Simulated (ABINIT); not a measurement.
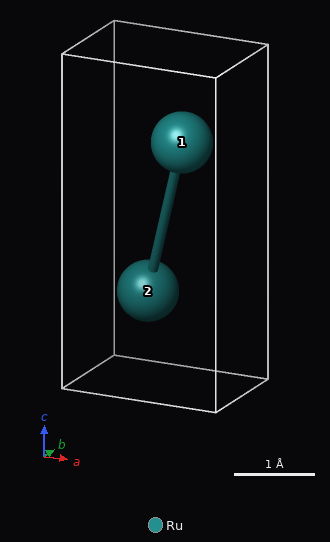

The structure as given in the input (ball-and-stick view of the cell of the calculation, seen slightly off an axis; atoms are numbered from 1 in the order of the input).

# Ru: positron calculation (part 1 of 2)

System: Ru (2 atoms in the cell).
Method: Kohn-Sham DFT of a periodic cell, PBE, JTH PAW PBE v2.0, no spin polarisation (ABINIT 10.8.3).

The structure derives from an entry of the Crystallography Open Database.

**The input**
```
# Datasets
ndtset 2

# Pseudopotentials
pp_dirpath "./"
pseudos "Ru.GGA_PBE-JTH.xml"

# Structure
acell 2.7058 2.7058 4.2819 Angstrom
rprim
     1.0000000000     0.0000000000     0.0000000000
    -0.5000000000     0.8660254038     0.0000000000
     0.0000000000     0.0000000000     1.0000000000
ntypat 1
znucl 44
natom 2
typat 1 1
xred
            2/3            1/3            3/4
            1/3            2/3            1/4

# Plane-wave basis
ecut 13.0
pawecutdg 26.0

# Exchange and correlation
ixc 11

# SCF cycle
nstep 80

# Output
iomode 3
prteig 0
prtebands 0
prtwf 0

# Dataset 1: electrons
kptopt1 1
ngkpt1 8 8 4
nshiftk1 1
shiftk1 0.0 0.0 0.0
nband1 20
occopt1 3
tsmear1 0.1 eV
tolvrs1 1.0e-10
prtden1 1

# Dataset 2: positron in the electrons' density
positron2 1
ixcpositron2 31
getden2 1
kptopt2 0
nkpt2 1
kpt2 0.0 0.0 0.0
nband2 1
occopt2 2
occ2 1.0
posocc2 1.0
toldfe2 1.0e-9
optforces2 0
optstress2 0
prtden2 0
```

Command:
```bash
abinit run.abi > log 2>&1
```

**The program's output**
```
.Version 10.8.3 of ABINIT
 DATASET    1 : space group P6_3/m m c (#194); Bravais hP (primitive hexag.)
================================================================================
 Values of the parameters that define the memory need for DATASET  1.
     intxc =       0    ionmov =       0      iscf =      17    lmnmax =      18
     lnmax =       6     mgfft =      30  mpssoang =       3    mqgrid =    3001
     natom =       2  nloc_mem =       2    nspden =       1   nspinor =       1
    nsppol =       1      nsym =      24    n1xccc =       1    ntypat =       1
    occopt =       3   xclevel =       2
       mpw =         417          nfft =        9720          nkpt =          30
 PAW method is used; the additional fine FFT grid is defined by:
   mgfftf=        40    nfftf =     23040
================================================================================
================================================================================

 DATASET    2 : space group P6_3/m m c (#194); Bravais hP (primitive hexag.)
================================================================================
 Values of the parameters that define the memory need for DATASET  2.
     intxc =       0    ionmov =       0      iscf =      17    lmnmax =      18
     lnmax =       6     mgfft =      30  mpssoang =       3    mqgrid =    3001
     natom =       2  nloc_mem =       2    nspden =       1   nspinor =       1
    nsppol =       1      nsym =      24    n1xccc =       1    ntypat =       1
    occopt =       2   xclevel =       2
       mpw =         196          nfft =        9720          nkpt =           1
 PAW method is used; the additional fine FFT grid is defined by:
   mgfftf=        40    nfftf =     23040
================================================================================
================================================================================

--------------------------------------------------------------------------------
------------- Echo of variables that govern the present computation ------------
--------------------------------------------------------------------------------
 -outvars: echo values of preprocessed input variables --------
            acell      5.1132209515E+00  5.1132209515E+00  8.0916182985E+00 Bohr
              amu      1.01070000E+02
             ecut      1.30000000E+01 Hartree
           getden1          0
           getden2          1
              ixc          11
      ixcpositron1          1
      ixcpositron2         31
           jdtset        1    2
           kptopt1          1
           kptopt2          0
         kptrlatt        8    0    0      0    8    0      0    0    4
          kptrlen1     3.23664732E+01
          kptrlen2     3.00000000E+01
            natom           2
            nband1         20
            nband2          1
           ndtset           2
            ngfft          18      18      30
          ngfftdg          24      24      40
             nkpt1         30
             nkpt2          1
            nstep          80
             nsym          24
           ntypat           1
           occopt1          3
           occopt2          2
        optforces1          2
        optforces2          0
        optstress1          1
        optstress2          0
        pawecutdg      2.60000000E+01 Hartree
         positron1          0
         positron2          1
           prtden1          1
           prtden2          0
        prtebands           0
           prteig           0
            prtwf           0
            rprim      1.0000000000E+00  0.0000000000E+00  0.0000000000E+00
                      -5.0000000000E-01  8.6602540380E-01  0.0000000000E+00
                       0.0000000000E+00  0.0000000000E+00  1.0000000000E+00
           shiftk1     0.00000000E+00  0.00000000E+00  0.00000000E+00
           shiftk2     5.00000000E-01  5.00000000E-01  5.00000000E-01
          spgroup         194
           toldfe1     0.00000000E+00 Hartree
           toldfe2     1.00000000E-09 Hartree
           tolvrs1     1.00000000E-10
           tolvrs2     0.00000000E+00
           tsmear1     3.67493222E-03 Hartree
           tsmear2     1.00000000E-02 Hartree
            typat      1  1
           useylm           1
           xangst      1.3529000000E+00  7.8109717920E-01  3.2114250000E+00
                      -5.0067357667E-17  1.5621943584E+00  1.0704750000E+00
            xcart      2.5566104757E+00  1.4760597464E+00  6.0687137239E+00
                      -9.4613593839E-17  2.9521194928E+00  2.0229045746E+00
             xred      6.6666666667E-01  3.3333333333E-01  7.5000000000E-01
                       3.3333333333E-01  6.6666666667E-01  2.5000000000E-01
            znucl       44.00000

================================================================================

 chkinp: Checking input parameters for consistency, jdtset=   1.

 chkinp: Checking input parameters for consistency, jdtset=   2.

================================================================================
== DATASET  1 ==================================================================

--- !DatasetInfo
iteration_state: {dtset: 1, }
dimensions: {natom: 2, nkpt: 30, mband: 20, nsppol: 1, nspinor: 1, nspden: 1, mpw: 417, }
cutoff_energies: {ecut:  13.0, pawecutdg:  26.0, }
electrons: {nelect:   3.20000000E+01, charge:   0.00000000E+00, occopt:   3.00000000E+00, tsmear:   3.67493222E-03, }
meta: {optdriver: 0, ionmov: 0, optcell: 0, iscf: 17, paral_kgb: 0, }
...

 Exchange-correlation functional for the present dataset will be:
  GGA: Perdew-Burke-Ernzerhof functional - ixc=11
  J.P.Perdew, K.Burke, M.Ernzerhof, PRL 77, 3865 (1996)

 Real(R)+Recip(G) space primitive vectors, cartesian coordinates (Bohr,Bohr^-1):
 R(1)=  5.1132210  0.0000000  0.0000000  G(1)=  0.1955714  0.1129132  0.0000000
 R(2)= -2.5566105  4.4281792  0.0000000  G(2)=  0.0000000  0.2258265  0.0000000
 R(3)=  0.0000000  0.0000000  8.0916183  G(3)=  0.0000000  0.0000000  0.1235847
 Unit cell volume ucvol=  1.8321252E+02 bohr^3
 Angles (23,13,12)=  9.00000000E+01  9.00000000E+01  1.20000000E+02 degrees

 Coarse grid specifications (used for wave-functions):

 getcut: wavevector=  0.0000  0.0000  0.0000  ngfft=  18  18  30
         ecut(hartree)=     13.000   => boxcut(ratio)=   2.17337

 Fine grid specifications (used for densities):

 getcut: wavevector=  0.0000  0.0000  0.0000  ngfft=  24  24  40
         ecut(hartree)=     26.000   => boxcut(ratio)=   2.04487

--- Pseudopotential description ------------------------------------------------
- pspini: atom type   1  psp file is ./Ru.GGA_PBE-JTH.xml
 Pseudopotential format is: paw10
 basis_size (lnmax)=  6 (lmn_size= 18), orbitals=   0   0   1   1   2   2
 Spheres core radius: rc_sph= 2.21046734
 Shapefunction is SIN type: shapef(r)=[sin(pi*r/rshp)/(pi*r/rshp)]**2
 Radius for shape functions =  2.00219127
 Compensation charge density is not taken into account in XC energy/potential

   2.05817936E+03                                ecore*ucvol(ha*bohr**3)
--------------------------------------------------------------------------------

================================================================================

--- !BeginCycle
iteration_state: {dtset: 1, }
solver: {iscf: 17, nstep: 80, nline: 4, wfoptalg: 10, }
tolerances: {tolvrs: 1.00E-10, }
...

     iter   Etot(hartree)      deltaE(h)  residm     nres2
 ETOT  1  -190.05918662952    -1.901E+02 3.239E+00 4.273E+00
 ETOT  2  -191.39330763210    -1.334E+00 1.190E-01 1.060E+00
 ETOT  3  -191.38838944096     4.918E-03 2.502E-02 2.972E-01
 ETOT  4  -191.38698271772     1.407E-03 3.448E-03 2.259E-03
 ETOT  5  -191.38708336045    -1.006E-04 5.959E-03 2.077E-03
 ETOT  6  -191.38706930631     1.405E-05 5.257E-03 1.982E-05
 ETOT  7  -191.38706998438    -6.781E-07 2.166E-03 2.707E-06
 ETOT  8  -191.38706997605     8.334E-09 1.464E-03 5.966E-07
 ETOT  9  -191.38706997093     5.120E-09 4.579E-04 5.704E-10
 ETOT 10  -191.38706997115    -2.208E-10 2.839E-04 3.530E-10
 ETOT 11  -191.38706997115     4.036E-12 8.706E-05 1.986E-11

 At SCF step   11       nres2   =  1.99E-11 < tolvrs=  1.00E-10 =>converged.

 Cartesian components of stress tensor (hartree/bohr^3)
  sigma(1 1)= -1.40212831E-04  sigma(3 2)=  0.00000000E+00
  sigma(2 2)= -1.40212833E-04  sigma(3 1)=  0.00000000E+00
  sigma(3 3)= -1.36270317E-04  sigma(2 1)=  0.00000000E+00

--- !ResultsGS
iteration_state: {dtset: 1, }
comment   : Summary of ground state results
lattice_vectors:
- [  5.1132210,   0.0000000,   0.0000000, ]
- [ -2.5566105,   4.4281792,   0.0000000, ]
- [  0.0000000,   0.0000000,   8.0916183, ]
lattice_lengths: [   5.11322,    5.11322,    8.09162, ]
lattice_angles: [ 90.000,  90.000, 120.000, ] # degrees, (23, 13, 12)
lattice_volume:   1.8321252E+02
convergence: {deltae:  4.036E-12, res2:  1.986E-11, residm:  8.706E-05, diffor: null, }
etotal    :  -1.91387070E+02
entropy   :   0.00000000E+00
fermie    :   5.28577405E-01
cartesian_stress_tensor: # hartree/bohr^3
- [ -1.40212831E-04,   0.00000000E+00,   0.00000000E+00, ]
- [  0.00000000E+00,  -1.40212833E-04,   0.00000000E+00, ]
- [  0.00000000E+00,   0.00000000E+00,  -1.36270317E-04, ]
pressure_GPa:   4.0865E+00
xred      :
- [  6.6667E-01,   3.3333E-01,   7.5000E-01, Ru]
- [  3.3333E-01,   6.6667E-01,   2.5000E-01, Ru]
cartesian_forces: # hartree/bohr
- [  0.00000000E+00,   0.00000000E+00,   1.29988156E-31, ]
- [  0.00000000E+00,   0.00000000E+00,  -1.29988156E-31, ]
force_length_stats: {min:   1.29988156E-31, max:   1.29988156E-31, mean:   1.29988156E-31, }
...

 Integrated electronic density in atomic spheres:
 ------------------------------------------------
 Atom  Sphere_radius  Integrated_density
    1        2.21047         13.71897995
    2        2.21047         13.71897995

================================================================================

 ----iterations are completed or convergence reached----

 Mean square residual over all n,k,spin=   18.137E-08; max=  87.061E-06
 reduced coordinates (array xred) for    2 atoms
       0.666666666667      0.333333333333      0.750000000000
       0.333333333333      0.666666666667      0.250000000000
 rms dE/dt=  6.9524E-28; max dE/dt=  1.0771E-27; dE/dt below (all hartree)
    1      -0.000000000000      0.000000000000     -0.000000000000
    2      -0.000000000000      0.000000000000      0.000000000000

 cartesian coordinates (angstrom) at end:
    1      1.35290000000000     0.78109717920068     3.21142500000000
    2     -0.00000000000000     1.56219435840136     1.07047500000000

 cartesian forces (hartree/bohr) at end:
    1      0.00000000000000     0.00000000000000     0.00000000000000
    2      0.00000000000000     0.00000000000000    -0.00000000000000
 frms,max,avg= 7.5048697E-32 1.2998816E-31   0.000E+00  0.000E+00  0.000E+00 h/b
```
